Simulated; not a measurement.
# Run report: B2NH5, single-point calculation

System: B2NH5, SMILES BBN.
Method: RKS B3LYP-D4/def2-TZVPP.

The geometry is a minimum found at another level. The geometry comes from this level: PBE0-D4/def2-TZVP.

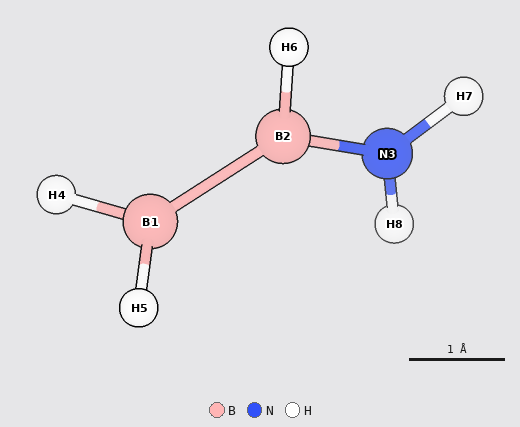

**Figure 1.** The structure as given in the input (ball-and-stick view, seen at a tilt; atoms are numbered from 1 in the order of the input). Bond lengths as drawn: B–B 1.66 Å, B–H 1.20 to 1.21 Å, B–N 1.39 Å and H–N 1.01 Å.

**Input file**
```yaml
crystal:
  periodic: [false, false, false]
  atoms:
    - {symbol: B, position_ang: [-1.000254, 0.639956, -0.754659]}
    - {symbol: B, position_ang: [0.372587, 0.269731, 0.109263]}
    - {symbol: N, position_ang: [0.730291, -0.933229, 0.708591]}
    - {symbol: H, position_ang: [-1.049291, 0.542764, -1.950727]}
    - {symbol: H, position_ang: [-1.971079, 1.122271, -0.237641]}
    - {symbol: H, position_ang: [1.162747, 1.179044, 0.227037]}
    - {symbol: H, position_ang: [1.591151, -1.056814, 1.213584]}
    - {symbol: H, position_ang: [0.163858, -1.763723, 0.684551]}
basis:
  gaussian: {orbitals: def2-TZVPP}
hamiltonian: {xc: {name: B3LYP}, dispersion: d4}
```

Run on 2 threads of Arm Neoverse V1, 23 GiB of memory available, shared host.

Run as:
```bash
dft run in.yaml --threads 2 --pin off --events-out ev --progress --plain --max-ram 4352MiB
```

**Output**
```
Functional definition: B3LYP
  name "B3LYP"
  cite "Stephens, Devlin, Chabalowski & Frisch, J. Phys. Chem. 98, 11623 (1994) doi:10.1021/j100096a001"
  cite "Becke, Phys. Rev. A 38, 3098 (1988) doi:10.1103/PhysRevA.38.3098"
  cite "Lee, Yang & Parr, Phys. Rev. B 37, 785 (1988) doi:10.1103/PhysRevB.37.785"
  cite "Vosko, Wilk & Nusair, Can. J. Phys. 58, 1200 (1980) doi:10.1139/p80-159"
  parameter a0 = 0.2
  parameter ax = 0.72
  parameter ac = 0.81
  exchange = (1 - a0 - ax)*slater_x + ax*b88_x + a0*exact_x
  correlation = (1 - ac)*vwn_rpa_c + ac*lyp_c
788 factors; their error is unknown
mean field evaluation 1: about -2918.3080 eV, gradient 6.0e1 eV
mean field evaluation 2: about -2909.7875 eV, gradient 8.3e1 eV
mean field evaluation 4: about -2925.5365 eV, gradient 3.5e0 eV
mean field evaluation 8: about -2925.5745 eV, gradient 1.9e-2 eV
mean field evaluation 16: about -2925.5685 eV, gradient 2.0e-5 eV
mean field -2925.56846403 eV, -107.5126580317 hartree, gradient 2.0e-5 eV, S^2 0.000000; 0 other end points of the search recorded, 0 dependent functions left out
reference -2925.56871241 eV, -107.5126671594 hartree; 11, 11 occupied and 152, 152 virtual orbitals, 788 factors
Total energy: -2925.71375759 eV, -107.5179974715 hartree
```

**Results in brief**

| quantity | value |
| --- | --- |
| outcome | converged |
| total energy | −2925.7138 eV |
| mean-field energy | −2925.5687 eV |
| dispersion energy | −0.1450 eV |
| SCF solution under orbital rotations | stable |
| wall time | 1.8 s (CPU time 3.4 s) |
| peak memory | 0.25 GiB |
